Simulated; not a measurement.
# Charge states of Si_C(1) in SiC

Si on a C site (Si_C(1)) in SiC (P6₃mc), in a supercell of 108 atoms. The energies are r²SCAN results of an electronic-structure code. The number in brackets tells inequivalent sites apart, in the order of the run's input. Formation energies are given under Si-rich conditions. Each straight piece belongs to one charge state, whose charge is the slope; dots mark the transition levels.

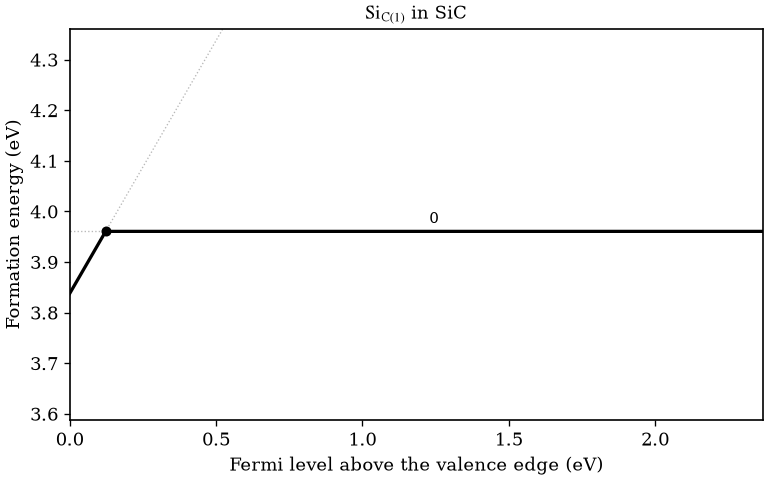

From the valence edge to the conduction edge the lowest charge state goes +1 → 0. The transition level is ε(+1/0) = 0.12 eV above the valence edge. ε(+1/0) lies so close to a band edge that a cell of 108 atoms can't tell it from a shallow level.

Charge states from +2 to −2 were run. In charge states +2, −1 and −2 carriers would sit in a band of the host, so they are left out. The corrections for finite cell size reach 0.22 eV. The gap is 2.37 eV in r²SCAN, as a rule still less than the measured one. Each limit is set by that element alone; where another compound of these elements is stable, the true range is narrower.

Unless a measurement is named, the values are calculated.

Wall times in the study that this comes from, which may hold more runs than are used here, all on 8 threads of Arm Neoverse V1, shared host:

| run | level | formula | atoms | charge | k-mesh | cutoff | runs | wall time |
| --- | --- | --- | --- | --- | --- | --- | --- | --- |
| relaxation of atoms | r2SCAN | Si55C53 | 108 | -2 to +2 | 1×1×1 | 500 eV | 3 | 1.7 to 2.9 min each |
| relaxation of atoms | r2SCAN, spin-polarised | Si55C53 | 108 | -2 to +2 | 1×1×1 | 500 eV | 4 | 4.4 to 6.1 min each |
| relaxation of atoms and bands | r2SCAN | SiC | 12 | 0 | 3×3×1 | 500 eV | 1 | 33 s |
| SCF, from a saved state | r2SCAN | Si55C53 | 108 | -2 to +2 | 2×2×2 | 500 eV | 9 | 84 s to 2 min each |
| SCF and fields at the nuclei, from a saved state | r2SCAN, spin-polarised | Si55C53 | 108 | -2 to +2 | 2×2×2 | 500 eV | 4 | 4.4 to 5 min each |
| SCF and bands | r2SCAN | SiC | 12 | 0 | 6×6×2 | 500 eV | 1 | 34 s |
| place-levels (post-processing) | r2SCAN | Si55C53 | 108 | 0 | – | – | 1 | 1.1 s |

Each time is that of one step. Some steps read the files of earlier runs, which need not all be listed here.
